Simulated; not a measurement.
# Which axis? Three views of Cs₂HgF₄

Cs₂HgF₄ (space group I4/mmm, No. 139); a = 4.644 Å and c = 14.514 Å. This is the relaxed structure, by r²SCAN.

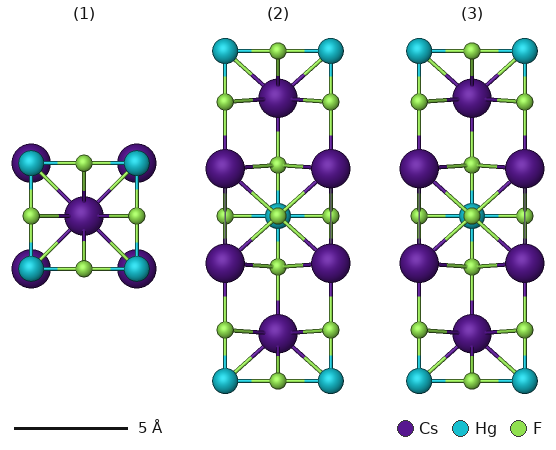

**Which panel looks down c?** Panel (1). Down c the outline of a tetragonal cell is a square, 4.64 Å on a side. The other two show rectangles of 4.64 by 14.51 Å.

Atoms that lie behind one another merge in such a view: the 41 balls drawn show at 21 places down a, 21 places down b and 9 places down c.

The structure is taken as given: this run doesn't tell whether it is the form that the compound takes at room conditions.

Run time: 2.7 min on 1 thread of Arm Neoverse V2, shared host (cell relaxation, r2SCAN, Cs2HgF4, 7 atoms, k-mesh 8×8×8, cutoff 500 eV).
